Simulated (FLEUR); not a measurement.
## MnSe: one coupling from two orders, and a test

Can a spin model with one coupling foretell the energy of a further order of MnSe?

Program: FLEUR MaX-R8.1. Level of theory: PBE with U = 4 eV on Mn d; all-electron FLAPW, Dirac cores, scalar-relativistic bands. Results are calculated unless marked as measured.

The database entry behind the starting cell differs from later determinations by our own check (about 0.4 % short), so it need not match the best structure at ambient conditions.

## (1) Set-up

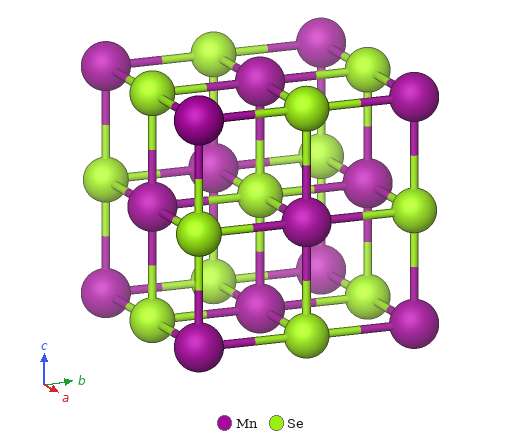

The cell as given, slightly off an axis (manganese purple, selenium green). This picture shows the conventional cell, with its axes. Some periodic images of atoms are drawn too.

## (2) The parallel order

All energies count from this run. A Hubbard U acts on the open shell, since semilocal functionals spread its electrons too much.

inpgen writes inp.xml from crystal.txt; cutoffs, mixing, functional, smearing and local orbitals are then set in the file. The k list default-1 (kpts.xml, not shown) is a Γ-centred 8×8×8 mesh; where the ranks do not divide the number of points, some are split in two of half the weight.

Contents of inp.xml:

```
<?xml version="1.0" encoding="UTF-8" standalone="no"?>
<fleurInput fleurInputVersion="0.39">
   <comment>
      MnSe
   </comment>
   <calculationSetup>
      <cutoffs Kmax="3.6" Gmax="10.8" GmaxXC="10.8" numbands="0"/>
      <scfLoop itmax="120" minDistance="0.0001" maxIterBroyd="15" imix="Anderson" alpha="0.05" precondParam="0.0" spinf="2.0" sdNocoIR="T"/>
      <coreElectrons ctail="T" frcor="F" kcrel="0" coretail_lmax="0"/>
      <xcFunctional name="pbe" relativisticCorrections="F"/>
      <magnetism jspins="2"/>
      <soc l_soc="F" theta="0.0" phi="0.0" spav="F"/>
      <expertModes spex="0" secvar="F"/>
      <geometryOptimization l_f="F" forcealpha="1.0" forcemix="BFGS" epsdisp="0.00001" epsforce="0.00001"/>
      <ldaU l_linMix="F" mixParam="0.05" spinf="1.0"/>
   </calculationSetup>
   <cell>
      <bzIntegration valenceElectrons="31.0" mode="hist" fermiSmearingEnergy="0.00183747">
         <kPointListSelection listName="default-1"/>
         <xi:include xmlns:xi="http://www.w3.org/2001/XInclude" href="kpts.xml"> </xi:include>
      </bzIntegration>
      <xi:include xmlns:xi="http://www.w3.org/2001/XInclude" href="sym.xml"> </xi:include>
      <bulkLattice scale="1.0">
         <bravaisMatrix>
            <row-1>    0.0000000000000000     5.1400550589120000     5.1400550589120000</row-1>
            <row-2>    5.1400550589120000     0.0000000000000000     5.1400550589120000</row-2>
            <row-3>    5.1400550589120000     5.1400550589120000     0.0000000000000000</row-3>
         </bravaisMatrix>
      </bulkLattice>
   </cell>
   <atomSpecies>
      <species name="Manganese 4.500" element="Mn" atomicNumber="25">
         <mtSphere radius="2.51" gridPoints="829" logIncrement="0.015"/>
         <atomicCutoffs lmax="10" lnonsphr="8"/>
         <electronConfig flipSpins="F">
            <coreConfig>(1s1/2) (2s1/2) (2p1/2) (2p3/2)</coreConfig>
            <valenceConfig>(3s1/2) (3p1/2) (3p3/2) (4s1/2) (3d3/2) (3d5/2)</valenceConfig>
            <stateOccupation state="(3d3/2)" spinUp="1.75" spinDown="0.25"/>
            <stateOccupation state="(3d5/2)" spinUp="3.0" spinDown="0.0"/>
         </electronConfig>
         <energyParameters s="4" p="4" d="3" f="4"/>
         <ldaU l="2" U="4.0" J="0.0" l_amf="F"/>
         <lo type="SCLO" l="0" n="3" eDeriv="0"/>
         <lo type="SCLO" l="1" n="3" eDeriv="0"/>
      </species>
      <species name="Selenium (Se)" element="Se" atomicNumber="34">
         <mtSphere radius="2.51" gridPoints="829" logIncrement="0.015"/>
         <atomicCutoffs lmax="10" lnonsphr="8"/>
         <electronConfig flipSpins="F">
            <coreConfig>(1s1/2) (2s1/2) (2p1/2) (2p3/2) (3s1/2) (3p1/2) (3p3/2)</coreConfig>
            <valenceConfig>(4s1/2) (3d3/2) (3d5/2) (4p1/2) (4p3/2)</valenceConfig>
            <stateOccupation state="(4p1/2)" spinUp="0.666667" spinDown="0.666667"/>
            <stateOccupation state="(4p3/2)" spinUp="1.333333" spinDown="1.333333"/>
         </electronConfig>
         <energyParameters s="4" p="4" d="3" f="4"/>
      </species>
   </atomSpecies>
   <atomGroups>
      <atomGroup species="Manganese 4.500">
         <relPos label="                   1">.0000000000 .0000000000 .0000000000</relPos>
         <force calculate="T" relaxXYZ="TTT"/>
      </atomGroup>
      <atomGroup species="Selenium (Se)">
         <relPos label="                   2">1.000/2.000 1.000/2.000 1.000/2.000</relPos>
         <force calculate="T" relaxXYZ="TTT"/>
      </atomGroup>
   </atomGroups>
   <output dos="F" band="F" slice="F">
      <bandDOS minEnergy="-.5*Htr" maxEnergy="0.5*Htr" sigma="0.015" storeEVData="T"/>
      <plotting iplot="0" polar="F">
         <plot TwoD="T" vec1="  1.0  0.0  0.0" vec2="  0.0  1.0  0.0" vec3="  0.0  0.0  1.0" zero="  0.0  0.0  0.0" file="plot"/>
      </plotting>
      <moessbauerParams electricFieldGradient="F" isomerShift="F" coreHyperfine="F" valenceHyperfine="F"/>
   </output>
</fleurInput>
```

Contents of crystal.txt:

```
MnSe
&input film=F cartesian=F /
0.00000000000  2.72000000000  2.72000000000
2.72000000000  0.00000000000  2.72000000000
2.72000000000  2.72000000000  0.00000000000
1.8897261246
1.0 1.0 1.0

2
25 0.00000000000  0.00000000000  0.00000000000 : 4.500
34 0.50000000000  0.50000000000  0.50000000000

&kpt div1=8 div2=8 div3=8 gamma=T /
```

The run is started by

```sh
$ OMP_NUM_THREADS=1 inpgen -f crystal.txt > inpgen.log  # inp.xml is then edited as shown
$ OMP_NUM_THREADS=1 mpirun -n 4 fleur_MPI > fleur.log
```

Output:

```text
Welcome to FLEUR        (www.flapw.de)
      MaX-Release 8.1          (www.max-centre.eu)

 ========== k-point set info ==========
 Selected k-point list: default-1
 k-point list type: mesh
 0 x 0 x 0
 Number of k points: 32

 [... set-up left out ...]
 no density matrix found ... skipping LDA+U
 Reset of history
 Iteration:     1   Distance:       5.12161707 me/bohr^3
 Iteration:     2   Distance:       7.21476604 me/bohr^3
 Iteration:     3   Distance:       6.82366667 me/bohr^3
 Iteration:     4   Distance:       2.25395158 me/bohr^3
[...]
[... left out ...]
            <freeEnergy value="-3588.8658389300"/>
            <extrapolationTo0K value="-3588.8658389300"/>
         </totalEnergy>
         [... left out ...]
         <ldaUDensityMatrixConvergence>
            <distance spin="1" distance="0.000000"/>
            <distance spin="2" distance="0.000002"/>
         </ldaUDensityMatrixConvergence>
         <densityConvergence units="me/bohr^3">
            <chargeDensity spin="1" distance="0.0000305019"/>
            <chargeDensity spin="2" distance="0.0000493448"/>
            <overallChargeDensity distance="0.0000620975"/>
            <spinDensity distance="0.0000536138"/>
         </densityConvergence>
      </iteration>
```

Run time: 21 s. Hardware: 4 MPI ranks of Intel Xeon Platinum 8375C at 2.90GHz (Ice Lake), shared host; peak memory 0.27 GiB; 81 s of CPU time.

Spin moment in the muffin-tin sphere by atom:

```
atom  spin moment in the muffin-tin sphere (μB)
 Mn1                                       4.70
 Se2                                       0.09
```

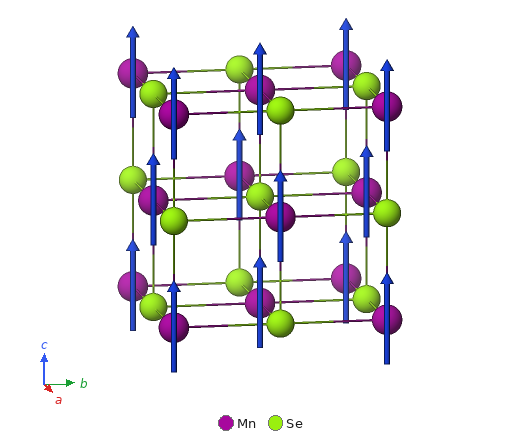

Spin moment in the muffin-tin sphere as arrows, the longest 4.70 μB. Up and down stand for the sign. Arrows give size and sign along the axis of quantisation, drawn up and down the page. Some periodic images of atoms are drawn too.

Numbers from this step:

```yaml
free_energy: -97658.0145 eV
program_s_band_gap_on_this_mesh_in_a_metal_only_a_level_spacing: 1.304 eV
magnetization: 5 μB
final_state: ferromagnetic
```

After 15 cycles the largest moment stands at 4.70 μB.

## (3) The orders used for the fit

The other orders were run with the same settings, on meshes that hold the same points. Free energies are divided by the number of Mn atoms; q is in fractions of the reciprocal vectors of the first run's cell.

```
              order  atoms   mesh  free energy (eV)    eV per Mn  largest moment (μB)
                F +      2  8×8×8       -97658.0145  -97658.0145                 4.70
AF q=(0,1/2,1/2) +-      4  8×4×8      -195316.0468  -97658.0234                 4.68
```

## (4) Counting neighbours

With E = −Σ J e_i·e_j over ordered pairs of unit vectors, turning a neighbour from parallel to opposed costs 2J a Mn atom. So an order lies 2 Σ n J over the parallel one, n being the opposed neighbours in each shell.

```
shell  distance (Å)  neighbours  opposed in AF q=(0,1/2,1/2) +-  opposed in AF q=(0,0,1/2) +-
   J1          3.85          12                               8                             6
   J2          5.44           6                               0                             6
```

Only J1 is kept.

## (5) Solving

```
2 × 8 × J1 = -8.9 meV    (AF q=(0,1/2,1/2) +-)
J1 = -0.56 meV
```

## (6) The test

The couplings now give the orders that were left out:

```
2 × 6 × (-0.56) = -6.7 meV    (AF q=(0,0,1/2) +-)
```

The runs themselves:

```
            order  atoms   mesh  free energy (eV)    eV per Mn  largest moment (μB)  over the parallel order (meV)  foretold (meV)
AF q=(0,0,1/2) +-      4  8×8×4      -195316.0870  -97658.0435                 4.62                          -29.0            -6.7
```

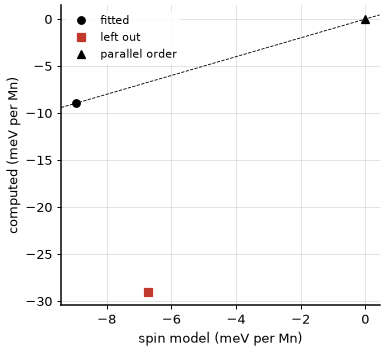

Computed energies of the orders against the model; the dashed line marks agreement.

## (7) One more shell

One try is to add the next shell, though changing moments can also cause the miss. Both differences then fix both couplings, and no order is left for a test.

```
2 × 8 × J1 = -8.9 meV    (AF q=(0,1/2,1/2) +-)
2 × 6 × J1 + 2 × 6 × J2 = -29.0 meV    (AF q=(0,0,1/2) +-)
J1 = -0.56 meV
J2 = -1.86 meV
```

## (8) Summary of results

```yaml
effective_coupling_of_the_reversed_pairs_counted_on_j1_mn_mn_at_3p85_a: -0.56 meV
largest_miss_on_the_orders_left_out: 22 meV
j1_with_two_shells: -0.56 meV
j2_with_two_shells: -1.86 meV
```

The model misses the order left out by 22 meV, 77 % of the largest distance from the parallel order, so it fails: these couplings alone don't describe the crystal. With the next shell added the couplings are J1 = -0.56 and J2 = -1.86 meV, untested. The largest moments of the orders differ by 1.7 % of the greatest. One difference fixes one number: it sums all reversed shells and need not be the coupling of the nearest one, even in sign.

[Logs and program files are shortened in this print: banners, set-up blocks, solver, clock and traceback lines can be left out without a mark of their own.]

[Logs are printed without paths, hosts, clocks, repeated set-up lines and the standing remarks that a program may print on its own settings, such as how far it seeks lower states.]

[Hosts, paths, dates, database ids (printed as entryN), source tags and the programs' standing remarks are cut or masked in the printed files.]

[Where a cell is said to come from a database of computed structures, the database is the Materials Project.]
